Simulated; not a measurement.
# Vibrational spectrum of crystalline Nb

Nb, cubic, space group Im3̄m (No. 229), with a = 3.309 Å. The phonons were computed with PBE by linear response on a 6 × 6 × 6 mesh of wavevectors (a plane-wave cutoff of 420 eV and 18 × 18 × 18 k-points), at the computed lattice constants. The density of states beside it is slightly smoothed.

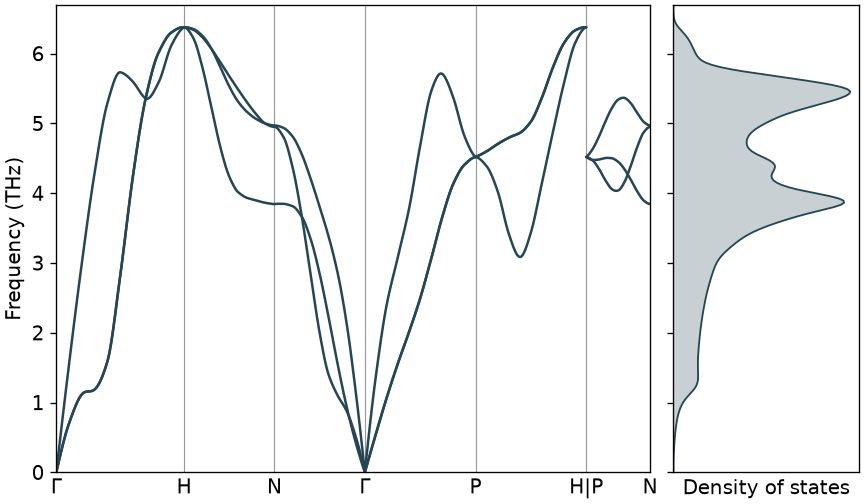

Half of the modes lie below 4.23 THz. Along Γ–P, for example, the two lowest branches coincide: they are the transverse acoustic pair, which reaches 4.52 THz at P. The zero-point energy comes to 25.9 meV per atom.

| point | frequencies (THz) |
| --- | --- |
| Γ | 0.00 (3×) |
| H | 6.38 (3×) |
| N | 3.84, 4.95, 4.97 |
| P | 4.52 (3×) |

The run (DFPT phonons and electron-phonon coupling, PBE, Nb, 1 atom, k-mesh 18×18×18, cutoff 420 eV, q-mesh 6×6×6, dense mesh 24×24×24) took 8.6 min on 8 threads of Arm Neoverse V1, shared host.
